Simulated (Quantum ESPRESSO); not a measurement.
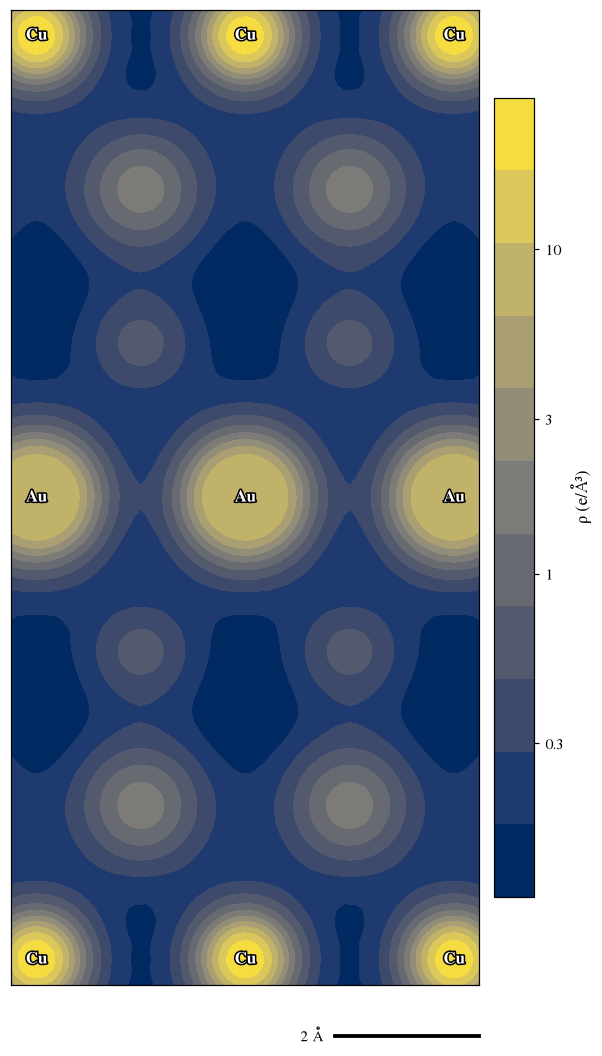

CuAu. Valence electron density on the (010) plane of the conventional cell.

Space group R-3m; a structure from a database of computed crystals, not necessarily the ambient phase.

All numbers below come from Kohn-Sham DFT of a periodic cell, PBE, SSSP 1.3 efficiency PBE (Quantum ESPRESSO).

The density is the valence pseudo-density of a pseudopotential calculation; it isn't the true density close to the nuclei.

```
Au Cu
1.0
     2.88611    0.00000    0.00000
    -1.44306    2.49945    0.00000
     0.00000    0.00000   12.76851
Au Cu
3 3
Direct
  0.00000 0.00000 0.00000
  0.66667 0.33333 0.33333
  0.33333 0.66667 0.66667
  0.33333 0.66667 0.16667
  0.00000 0.00000 0.50000
  0.66667 0.33333 0.83333
```

> Interpret the plot.

Atoms in the plane: Au and Cu. Atoms just off the plane (Au, 0.8 Å away and Cu, 0.8 Å away) can leave unmarked features too. Au–Au (2.89 Å): ρ is about 0.29 e/Å³ halfway. Cu–Cu (2.89 Å): the density is about 0.16 e/Å³ at the midpoint. Between the atoms the lowest density in this plane is 0.1 e/Å³.

Run time: the PBE single point behind this (2 atoms in its input) took 58 s on 2 MPI ranks of Intel Xeon 6975P-C (Granite Rapids). The host was shared with other jobs, which can slow a run. The version of Quantum ESPRESSO was 7.5.
